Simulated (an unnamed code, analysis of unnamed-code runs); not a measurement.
## Li3VO4 (Pmn2_1): V_O (site 2), q = +1

Aim: the structure, spin and electronic states of V_O (site 2) in Li3VO4 (Pmn2_1) with charge +1. The model is a cell of 64 host atoms with 1 O taken out.

Calculated with the unnamed code; plane-wave PAW DFT, r2SCAN; relaxation and single points of a defect supercell at fixed charge in a uniform background.

## Step 1: Set-up

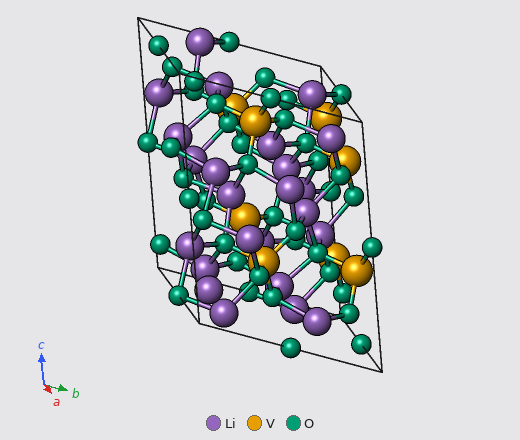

The starting structure, seen slightly off an axis (lithium purple, vanadium orange, oxygen teal). Bonds to atoms that aren't drawn are left out. Some periodic images of atoms are drawn too.

The cell holds 63 atoms: 24 Li, 8 V and 31 O. Cell: a = 9.645 Å, b = 9.645 Å, c = 9.645 Å, α = 98.7°, β = 111.7°, γ = 118.6°. It derives from Li3VO4 (space group Pmn2_1). Nearest the centre at fractional (0.370, 0.555, 0.316): V30 at 1.71 Å, Li10 at 1.96 Å, Li5 at 1.96 Å, Li20 at 1.98 Å, O62 at 2.78 Å, O45 at 2.82 Å, O50 at 2.82 Å, Li17 at 2.96 Å. The cell carries charge +1.

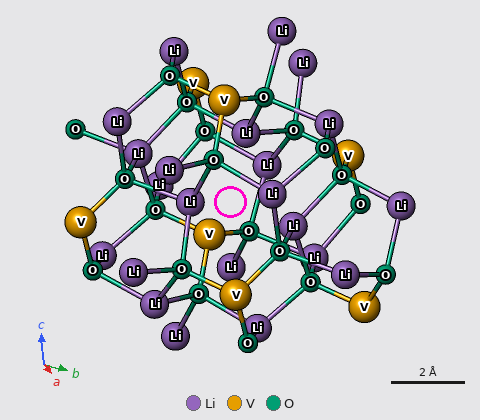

The atoms within 5 Å of the centre. A ring marks the centre wherever it is empty.

Screening for the image-charge correction: ε∞ = (3.25, 3.13, 3.33), ε0 = (6.65, 6.29, 7.70), from a response run on this crystal (DFPT, PBEsol) at that run's own cell.

The cell's shortest repeat is 9.6 Å.

The total moment is held at 1 μB.

## Step 2: Relaxing the atoms, r2SCAN

Random displacements of about 0.08 Å break the site symmetry at the start, so that the relaxation can reach a distorted minimum if there is one. Forces are taken at the zone centre alone. The cell holds 1 electron fewer than the neutral one, with a uniform background that keeps it neutral on the whole. The electron count is odd, so at least one spin is unpaired; this run locks the moment at 1 μB.

qp1_M1.relax_smeared/input.yaml reads:

```yaml
crystal:
  lattice:
    - [-6.2844869, 5.41217484, 4.92432157]
    - [6.2844869, -5.41217484, 4.92432157]
    - [6.2844869, 5.41217484, -4.92432157]
  atoms:
    - { symbol: Li, position: [0.33880378, 0.1286478, 0.4576723] }
    - { symbol: Li, position: [0.33880378, 0.6286478, 0.9576723] }
    - { symbol: Li, position: [0.83880378, 0.1286478, 0.9576723] }
    - { symbol: Li, position: [0.83880378, 0.6286478, 0.4576723] }
    - { symbol: Li, position: [0.42097551, 0.38113148, 0.2923277] }
    - { symbol: Li, position: [0.42097551, 0.88113148, 0.7923277] }
    - { symbol: Li, position: [0.92097551, 0.38113148, 0.7923277] }
    - { symbol: Li, position: [0.92097551, 0.88113148, 0.2923277] }
    - { symbol: Li, position: [0.42097551, 0.1286478, 0.03984402] }
    - { symbol: Li, position: [0.42097551, 0.6286478, 0.53984402] }
    - { symbol: Li, position: [0.92097551, 0.1286478, 0.53984402] }
    - { symbol: Li, position: [0.92097551, 0.6286478, 0.03984402] }
    - { symbol: Li, position: [0.33880378, 0.38113148, 0.71015598] }
    - { symbol: Li, position: [0.33880378, 0.88113148, 0.21015598] }
    - { symbol: Li, position: [0.83880378, 0.38113148, 0.21015598] }
    - { symbol: Li, position: [0.83880378, 0.88113148, 0.71015598] }
    - { symbol: Li, position: [0.08879909, 0.25507527, 0.33372382] }
    - { symbol: Li, position: [0.08879909, 0.75507527, 0.83372382] }
    - { symbol: Li, position: [0.58879909, 0.25507527, 0.83372382] }
    - { symbol: Li, position: [0.58879909, 0.75507527, 0.33372382] }
    - { symbol: Li, position: [0.17135144, 0.25507527, 0.91627618] }
    - { symbol: Li, position: [0.17135144, 0.75507527, 0.41627618] }
    - { symbol: Li, position: [0.67135144, 0.25507527, 0.41627618] }
    - { symbol: Li, position: [0.67135144, 0.75507527, 0.91627618] }
    - { symbol: V, position: [0.08542571, 0.00055378, 0.08487193] }
    - { symbol: V, position: [0.08542571, 0.50055378, 0.58487193] }
    - { symbol: V, position: [0.58542571, 0.00055378, 0.58487193] }
    - { symbol: V, position: [0.58542571, 0.50055378, 0.08487193] }
    - { symbol: V, position: [0.16568185, 0.00055378, 0.66512807] }
    - { symbol: V, position: [0.16568185, 0.50055378, 0.16512807] }
    - { symbol: V, position: [0.66568185, 0.00055378, 0.16512807] }
    - { symbol: V, position: [0.66568185, 0.50055378, 0.66512807] }
    - { symbol: O, position: [0.215324, 0.16780963, 0.27225505] }
    - { symbol: O, position: [0.215324, 0.66780963, 0.77225505] }
    - { symbol: O, position: [0.715324, 0.16780963, 0.77225505] }
    - { symbol: O, position: [0.715324, 0.66780963, 0.27225505] }
    - { symbol: O, position: [0.41329256, 0.32699983, 0.08629273] }
    - { symbol: O, position: [0.41329256, 0.82699983, 0.58629273] }
    - { symbol: O, position: [0.91329256, 0.32699983, 0.58629273] }
    - { symbol: O, position: [0.91329256, 0.82699983, 0.08629273] }
    - { symbol: O, position: [0.215324, 0.44306896, 0.54751438] }
    - { symbol: O, position: [0.215324, 0.94306896, 0.04751438] }
    - { symbol: O, position: [0.715324, 0.44306896, 0.04751438] }
    - { symbol: O, position: [0.715324, 0.94306896, 0.54751438] }
    - { symbol: O, position: [0.14555458, 0.44306896, 0.97774495] }
    - { symbol: O, position: [0.14555458, 0.94306896, 0.47774495] }
    - { symbol: O, position: [0.64555458, 0.44306896, 0.47774495] }
    - { symbol: O, position: [0.64555458, 0.94306896, 0.97774495] }
    - { symbol: O, position: [0.14555458, 0.16780963, 0.70248562] }
    - { symbol: O, position: [0.14555458, 0.66780963, 0.20248562] }
    - { symbol: O, position: [0.64555458, 0.16780963, 0.20248562] }
    - { symbol: O, position: [0.64555458, 0.66780963, 0.70248562] }
    - { symbol: O, position: [0.37026709, 0.05461125, 0.81565584] }
    - { symbol: O, position: [0.37026709, 0.55461125, 0.31565584] }
    - { symbol: O, position: [0.87026709, 0.05461125, 0.31565584] }
    - { symbol: O, position: [0.87026709, 0.55461125, 0.81565584] }
    - { symbol: O, position: [0.4889554, 0.05461125, 0.43434416] }
    - { symbol: O, position: [0.4889554, 0.55461125, 0.93434416] }
    - { symbol: O, position: [0.9889554, 0.05461125, 0.93434416] }
    - { symbol: O, position: [0.9889554, 0.55461125, 0.43434416] }
    - { symbol: O, position: [0.4907071, 0.32699983, 0.66370727] }
    - { symbol: O, position: [0.4907071, 0.82699983, 0.16370727] }
    - { symbol: O, position: [0.9907071, 0.32699983, 0.16370727] }
    - { symbol: O, position: [0.9907071, 0.82699983, 0.66370727] }
  supercell: [1, 1, 1]
  defects: [{ vacancy: 53 }]
total_charge: 1
basis:
  ecutwfc: 500
  xc_grid: 2
hamiltonian:
  xc: r2scan
kpoints:
  mp_grid: { grid: [1, 1, 1] }
magnetization:
  spin_polarized: true
  initial_magnetization: 1
  spin_locking: { lock_magnetization: hard }
scf:
  occupations: { method: fermi_dirac, width: 0.01 }
  max_iter: 100
output:
  forces: true
  charged_corrections: { epsilon: [3.25, 3.13, 3.33], static_epsilon: [6.65, 6.29, 7.7] }
relax:
  f_tol: 0.01
  max_steps: 80
  random_displacement: { amplitude: 0.08, seed: 7 }
checkpoint:
  write: "../qp1_M1.relax_smeared.run"
  compress: false
  write_wavefunctions: true
  write_every: 100000
```

On the command line:

```bash
> dft run input.yaml --threads 4 --pin off --max-ram 7536MiB --backend cpu --events-out ev --progress --plain --runs-dir out
```

Numbers of over 12 decimals in the logs are rounded to 6 here.

Output:

```text
[... repeated set-up lines and file paths are left out, and long positions are rounded to six places ...]
Warning: This run holds its total moment fixed (magnetization.spin_locking.lock_magnetization: hard) and mixes its density by anderson or broyden (scf.mixing.algorithm, typed or taken by auto). [...]
Engine: dft, x86_64-unknown-linux-gnu
Pseudopotentials: kind: paw
Pseudopotential: Li, paw, valence charge 3, recommended cutoff 500 eV (meta_gga), Li.paw
Pseudopotential: V, paw, valence charge 13, recommended cutoff 500 eV (meta_gga), V.paw
Pseudopotential: O, paw, valence charge 6, recommended cutoff 500 eV (meta_gga), O.paw
Functional definition: r2SCAN
  parameter k0 = 0.174
  parameter k1 = 0.065
  parameter a1 = 4.9479
  exchange = r2scan_x(k0 = k0, k1 = k1, a1 = a1)
  correlation = r2scan_c
Crystal: 63 atoms, lattice volume = 669.959 Å³
Basis set: ecut = 500 eV, 16981 PW (Γ), exchange–correlation on 144×144×144 points (8 copies of the dense FFT grid, shifted against one another)
Bands: 244, of which v1, the nominal top of the filled ones, is band 181 counted from 1 (180 counted from 0)
Symmetry: 1 space group operations
k-points: 1
Non-local potential: Li, projectors of the file, l = 0: 3, l = 1: 2, l = 2: 1
Non-local potential: V, projectors of the file, l = 0: 3, l = 1: 2, l = 2: 3, l = 3: 1
Non-local potential: O, projectors of the file, l = 0: 2, l = 1: 2, l = 2: 1
PAW form: soft (Blöchl's): semilocal exchange-correlation on the pseudo side does not see the compensation charge
PAW frozen core: V, regenerated for the run's functional (the file was generated under x = pbe(κ = 0.804, μ = 0.219515), c = pbe(β = 0.066725))
PAW frozen core: O, regenerated for the run's functional (the file was generated under x = pbe(κ = 0.804, μ = 0.219515), c = pbe(β = 0.066725))
PAW one-centre angular grid: Li, 302 points (default); XC on 327 of its mesh's 2665 points in the sphere
PAW one-centre angular grid: V, 590 points (default); XC on 160 Gauss nodes
PAW one-centre angular grid: O, 302 points (default); XC on 160 Gauss nodes
Initial density: superposition of atomic densities (chi_scale 0.1, normalization cell, long waves kept (reshape's long-wave potential 0.27 eV rms))
Starting moments: Σ|m| = 1 μB on 63 of 63 sites
Initial wavefunctions: pseudopotential atomic-orbital guess
Functional: x = r2scan, c = r2scan; τ floored in thin density (d = 2e-4 eV/Å³)
SCF iter   1: F=—  HF=-45864.847030 eV  |F-HF|=—  |Δ(HF+E_count)|=         —  Δρ=3.45e-2 (↑3.45e-2 ↓3.34e-2)  dr2=3.35e1  dr2_τ=8.20e-1  dr2_m=1.11e-1  M=1.000 μB ∫|m|=1.028 μB  β_m=1.00  ethr=3.10e-3  ⟨swp⟩=5.0  Hψ=1582  notcnv=0  defer=34
preconditioner: auto → Resta (q_TF=auto, 2.461 Å⁻¹)  ε∞=4.5  [insulator: Δε(μ)=0.253 eV  Ē_g=12.149 eV  σ=0.010 eV  W_gap=1.00  n_scr=170 (ndim 8)  ℏωp=22.6 eV  f_vac=0.000  D(μ)=0.00/eV (n_scr^D=0)  ε∞_Penn≈4.5]
spin=Collinear: Resta preconditioning applied to the charge; magnetization (m = ρ↑ − ρ↓) channel mixes plain (no charge-response kernel on spin).
SCF iter   2: F=—  HF=-45909.615018 eV  |F-HF|=—  |Δ(HF+E_count)|=    4.48e1  Δρ=2.13e-2 (↑2.13e-2 ↓2.12e-2)  dr2=1.34e1  dr2_τ=9.15e-2  dr2_m=1.28e-2  M=1.000 μB ∫|m|=1.093 μB  β_m=1.00  ethr=3.10e-3  ⟨swp⟩=2.0  Hψ=901  notcnv=0  defer=115  κ⁻¹=1.0e0(r=1)
SCF iter   3: F=—  HF=-45949.273983 eV  |F-HF|=—  |Δ(HF+E_count)|=    3.97e1  Δρ=1.28e-2 (↑1.28e-2 ↓1.28e-2)  dr2=4.95e0  dr2_τ=7.72e-2  dr2_m=1.63e-3  M=1.000 μB ∫|m|=1.084 μB  β_m=1.00  ethr=3.10e-3  ⟨swp⟩=3.0  Hψ=856  notcnv=0  defer=115  κ⁻¹=5.4e-2(r=2)
SCF iter   4: F=—  HF=-45964.197727 eV  |F-HF|=—  |Δ(HF+E_count)|=    1.49e1  Δρ=6.89e-3 (↑6.81e-3 ↓6.89e-3)  dr2=1.35e0  dr2_τ=1.01e-2  dr2_m=4.83e-3  M=1.000 μB ∫|m|=1.067 μB  β_m=1.00  ethr=1.37e-3  ⟨swp⟩=2.5  Hψ=774  notcnv=0  defer=112  κ⁻¹=1.6e-2(r=3)
SCF iter   5: F=—  HF=-45964.657741 eV  |F-HF|=—  |Δ(HF+E_count)|=   4.60e-1  Δρ=4.04e-3 (↑4.02e-3 ↓4.04e-3)  dr2=3.60e-1  dr2_τ=4.92e-3  dr2_m=4.94e-4  M=1.000 μB ∫|m|=1.108 μB  β_m=1.00  ethr=3.73e-4  ⟨swp⟩=3.0  Hψ=812  notcnv=0  defer=110  κ⁻¹=4.4e-3(r=4)
SCF iter   6: F=—  HF=-45964.725031 eV  |F-HF|=—  |Δ(HF+E_count)|=   6.73e-2  Δρ=1.45e-3 (↑1.45e-3 ↓1.39e-3)  dr2=4.80e-2  dr2_τ=6.17e-4  dr2_m=4.64e-4  M=1.000 μB ∫|m|=1.179 μB  β_m=1.00  ethr=9.99e-5  ⟨swp⟩=2.5  Hψ=544  notcnv=0  defer=110  κ⁻¹=1.1e-3(r=5)
SCF iter   7: F=—  HF=-45964.825535 eV  |F-HF|=—  |Δ(HF+E_count)|=         —  Δρ=7.04e-4 (↑7.04e-4 ↓6.72e-4)  dr2=9.01e-3  dr2_τ=1.59e-4  dr2_m=1.81e-4  M=1.000 μB ∫|m|=1.228 μB  β_m=1.00  ethr=1.33e-5  ⟨swp⟩=3.5  Hψ=868  notcnv=0  defer=110
Mixer restart at iter 7: flushing history
SCF iter   8: F=—  HF=-45964.837962 eV  |F-HF|=—  |Δ(HF+E_count)|=   1.24e-2  Δρ=5.49e-4 (↑5.49e-4 ↓5.28e-4)  dr2=6.69e-3  dr2_τ=8.13e-5  dr2_m=2.07e-5  M=1.000 μB ∫|m|=1.235 μB  β_m=1.00  ethr=2.49e-6  ⟨swp⟩=2.0  Hψ=505  notcnv=0  defer=110  κ⁻¹=1.0e0(r=1)
SCF iter   9: F=—  HF=-45964.852782 eV  |F-HF|=—  |Δ(HF+E_count)|=   1.48e-2  Δρ=2.77e-4 (↑2.42e-4 ↓2.77e-4)  dr2=2.17e-3  dr2_τ=1.35e-5  dr2_m=2.46e-5  M=1.000 μB ∫|m|=1.241 μB  β_m=1.00  ethr=1.85e-6  ⟨swp⟩=2.0  Hψ=696  notcnv=0  defer=110  κ⁻¹=5.8e-2(r=2)
[...]
relax step   7: F+E_penalty+E_count = -45968.91946534 eV  Δ(F+E_penalty+E_count) = -1.032e-4 eV  max|allowed force component| = 3.261e-3 eV/Å  Δτ_max = 0.0081 Å  (8 SCF iters, accepted)
NSCF: frozen V_eff on 1 k-points
the band table was solved once a step of the walk had ended and its energy, with any forces and stress, was formed, with the checks that follow a solve (1839 applications of the Hamiltonian). They found nothing against the state; [...]
iter 1 solved again at ethr=2.78e-12 eV; its pass at ethr=3.10e-3 eV (dr2=1.00e-8 eV) is discarded
SCF iter   1: F=—  HF=-45968.919465 eV  |F-HF|=—  |Δ(HF+E_count)|=         —  Δρ=7.65e-7 (↑7.59e-7 ↓7.65e-7)  dr2=1.10e-8  dr2_τ=1.78e-10  dr2_m=7.04e-11  M=1.000 μB ∫|m|=1.249 μB  β_m=1.00  ethr=2.78e-12  ⟨swp⟩=2.0  Hψ=1706  notcnv=0
SCF iter   2: F=-45968.919465 eV  HF=-45968.919465 eV  |F-HF|=8.81e-9  |Δ(HF+E_count)|=   4.61e-9  Δρ=8.09e-7 (↑8.05e-7 ↓8.09e-7)  dr2=1.72e-8  dr2_τ=2.46e-10  dr2_m=1.07e-11  M=1.000 μB ∫|m|=1.249 μB  ethr=2.78e-12  ⟨swp⟩=1.0  Hψ=1216  notcnv=0
SCF 8 converged in 2 iterations: F = -45968.919465 eV  dr2 = 1.72e-8
NSCF: frozen V_eff on 1 k-points
the band table was solved once a step of the walk had ended and its energy, with any forces and stress, was formed, with the checks that follow a solve (1483 applications of the Hamiltonian). They found nothing against the state; [...]
SCF converged after 2 iterations
Stability not checked: this state was not tested for a lower state beside it, because the mixer in use, unlike msr1, does not test its closes by its own steps (another_mixer; see scf.mixing.algorithm and scf.lower_state_search)
Magnetization: 1.0000 μB (181.0000 up, 180.0000 down)
Absolute magnetization: 1.2502 μB (∫|ρ↑−ρ↓|, with the PAW one-centre terms)
Spin contamination: 0.0081 ħ² per cell (⟨S²⟩ above its minimum at these occupations)
Per-site moments (μB) at R_I (Å): [(3.3571072590470196e-5, 0.800640), (-8.978820800298685e-5, 0.799169), (-0.000135368, 0.801715), [... 60 left out ...]
Free energy (F): -45968.919465 eV
Harris-Foulkes:  -45968.919465 eV  (|F-HF|=8.81e-9)
Internal energy: -45968.919465 eV  (E = F + TS)
E sigma→0 (E₀):  -45968.919465 eV
Fermi energy:    5.262769 (↑ 5.388108, ↓ 4.491230) eV
--- Per-component energies (eV) ---
  E_band       = -5326.152903
  E_kinetic    = 8706.307453
  E_local      = -29344.816459  (includes V_loc(G=0)·N_el)
  E_nonlocal   = 262.976886
  E_hartree    = 11485.234888
  E_xc         = -3552.616039
  E_vxc        = -5142.498143  (∫ρ·V_xc dr)
  E_paw        = -14428.455021  (= ΣΔE_a)
  E_vpaw       = -3122.612133  (= ΣTr[D̂ρ^β])
  E_aug_tail   = 0.031718  (compensation charges beyond the density's cutoff)
  E_vtau       = 343.991523  (kinetic-family band-sum trace: ∫τ·v_τ [+ j·A + Jᵃ·Aᵃ] dr)
  E_ewald      = -19094.466476
  E_core_change = -3.116416  (= ΣΔE_core)
  E_smearing   = -0.000000  (= −TS)
  E_closure    = -0.000000  (closes the sum)
  E_deformation_potential = 14.882484  (in the stress; not in F)
  Σ components = -45968.919465   (vs F -45968.919465, Δ=0.00e0)
--- Forces (eV/Å), atoms counted from 1 ---
  atom   1  Li    -0.00036298    -0.00032438     0.00003908
  atom   2  Li    -0.00007206     0.00002325    -0.00004161
  [... 2 atoms left out ...]
  atom   5  Li     0.00049986    -0.00147490    -0.00030909
  [... 4 atoms left out ...]
  atom  10  Li    -0.00046690    -0.00160010    -0.00039974
  [... 6 atoms left out ...]
  atom  17  Li    -0.00020868    -0.00155125     0.00049925
  [... 2 atoms left out ...]
  atom  20  Li     0.00001608     0.00242123    -0.00037848
  [... 9 atoms left out ...]
  atom  30  V     -0.00116973     0.00120838    -0.00233717
  [... 7 atoms left out ...]
  atom  38  O      0.00028488    -0.00003031     0.00096274
  [... 6 atoms left out ...]
  atom  45  O     -0.00003747    -0.00040282     0.00021961
  [... 4 atoms left out ...]
  atom  50  O      0.00076973    -0.00081053     0.00050249
  [... 10 atoms left out ...]
  atom  61  O     -0.00003602    -0.00164513    -0.00112662
  atom  62  O      0.00021868     0.00023316     0.00044566
  [... 1 atom left out ...]
  max |Σ_I F_I| component: 1.01e-3 eV/Å
--- Charged-cell corrections in eV (Makov–Payne, q = +1.000 e, ε = [6.650, 6.290, 7.700]) ---
  F (periodic)     = -45968.919465  (uncorrected; the corrections below are reported, never added to it)
  E_corr1          = +0.345743  (monopole, q²α_M/2ε̄L, of the cell on which ε is isotropic)
  F Makov-Payne    = -45968.573722  (F + E_corr1; no measured alignment; for a localised charge, not one spread in a band: unchecked)
  no potential alignment in this run, which stands beside a crystal: run the host's input off dft write-host-input, and read the two finished runs by dft place-levels (neither reads a slab, a wire or a sheet, whose cell leaves a vacuum)
--- Band table (eV) ---
  k-point 0 ↑: bands = ["-63.1825", "-62.9827", "-62.9287", "-62.9286", [... 236 left out ...] "13.8383", "14.0772", "14.1797", "14.2838"]
  k-point 0 ↓: bands = ["-62.9795", "-62.9282", "-62.9281", "-62.9147", [... 236 left out ...] "13.8332", "14.1002", "14.2841", "14.3067"]
--- Relaxed structure (7 steps of the walk, 7 accepted, 0 SCFs on fresh bases) ---
  F+E_penalty+E_count = -45968.91946534 eV   max|allowed force component| = 3.261e-3 eV/Å
  atoms:
    - { symbol: Li, position: [0.336974, 0.127841, 0.458998] }
    - { symbol: Li, position: [0.337391, 0.629232, 0.953280] }
    [... 2 atoms left out ...]
    - { symbol: Li, position: [0.427005, 0.349450, 0.288219] }
    [... 4 atoms left out ...]
    - { symbol: Li, position: [0.427026, 0.639887, 0.578623] }
    [... 6 atoms left out ...]
    - { symbol: Li, position: [0.080755, 0.245857, 0.335992] }
    [... 2 atoms left out ...]
    - { symbol: Li, position: [0.650403, 0.813244, 0.338230] }
    [... 9 atoms left out ...]
    - { symbol: V, position: [0.140441, 0.495216, 0.146314] }
    [... 7 atoms left out ...]
    - { symbol: O, position: [0.410562, 0.825150, 0.583685] }
    [... 6 atoms left out ...]
    - { symbol: O, position: [0.144073, 0.442250, 0.972566] }
    [... 4 atoms left out ...]
    - { symbol: O, position: [0.144075, 0.672594, 0.202905] }
    [... 10 atoms left out ...]
    - { symbol: O, position: [0.483554, 0.824905, 0.159730] }
    - { symbol: O, position: [0.989060, 0.324789, 0.165358] }
    [... 1 atom left out ...]
```

Elapsed: 2 min, on 4 threads of Intel Xeon Platinum 8488C (Sapphire Rapids), shared host; peak memory 1.9 GiB.

Relaxation path:

```tsv
step	energy less that of the first step (eV)	largest force component (eV/Å)
1	0.0000	6.4503
2	-2.9359	2.6245
3	-3.9234	0.4362
4	-4.0298	0.2373
5	-4.0630	0.0719
6	-4.0657	0.0117
7	-4.0658	0.0033
```

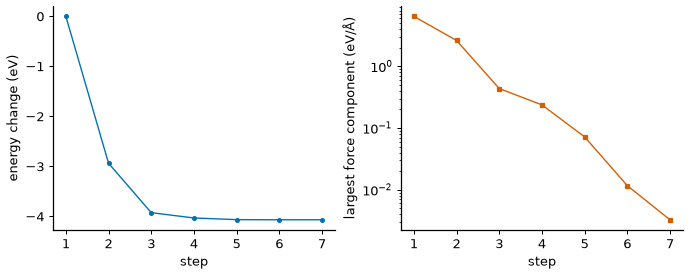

Energy and largest force along the relaxation.

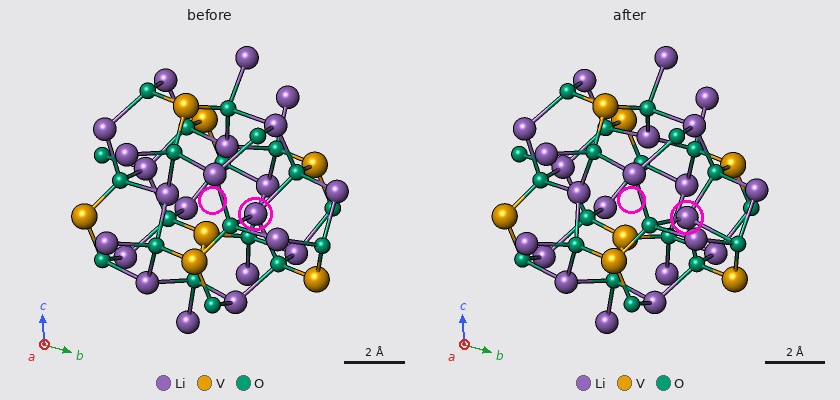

Before and after: the atoms that start within 5 Å of the centre. Li20, which moves most, is ringed if it is among them. A ring with no atom in it marks the empty centre.

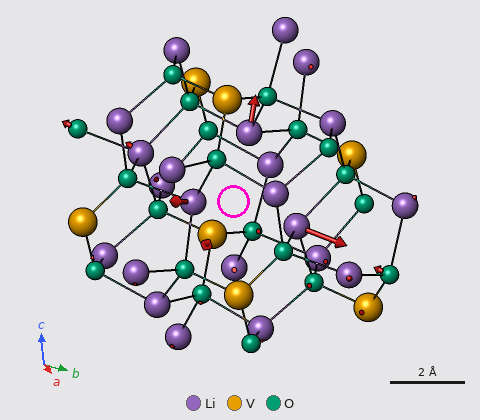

Displacements in the relaxation from the typed sites near the centre, exaggerated, the mean shift taken out; the longest in the cell stands for 0.57 Å. A ring marks the centre wherever it is empty.

The atoms that moved most (Å, from the sites as typed, ahead of the random displacement, the mean shift of all atoms taken out):

```tsv
atom	dx	dy	dz	length
Li20	0.000	0.053	0.570	0.572
Li5	-0.270	0.192	-0.104	0.347
Li10	0.270	0.192	-0.104	0.347
V30	0.000	-0.200	-0.056	0.207
O54	0.000	0.000	-0.128	0.128
Li17	0.000	0.028	-0.094	0.098
Li8	-0.045	0.031	0.024	0.060
Li11	0.045	0.031	0.024	0.060
```

The largest force component ends at 0.0033 eV/Å, within the tolerance of 0.01 eV/Å. The energy fell by 4.07 eV, counted from the randomly displaced start.

Neighbours of the ideal centre at the end:

```tsv
atom	distance (Å)
V30	1.931
Li5	2.296
Li10	2.307
Li20	2.553
O62	2.795
O45	2.862
O50	2.869
Li17	3.054
```

(Part 1 of 2 ends here.)

[Logs are printed without paths, hosts, clocks, repeated set-up lines and the standing remarks that a program may print on its own settings, such as how far it seeks lower states.]

[Hosts, paths, dates, database ids (printed as entryN), source tags and the programs' standing remarks are cut or masked in the printed files.]

[A defect's name tells the site on which it was built; relaxed atoms can leave that site.]

[For some hosts the program warned that the k-mesh of the response run may be too coarse for force constants and the static dielectric constant; such warnings are not shown here.]
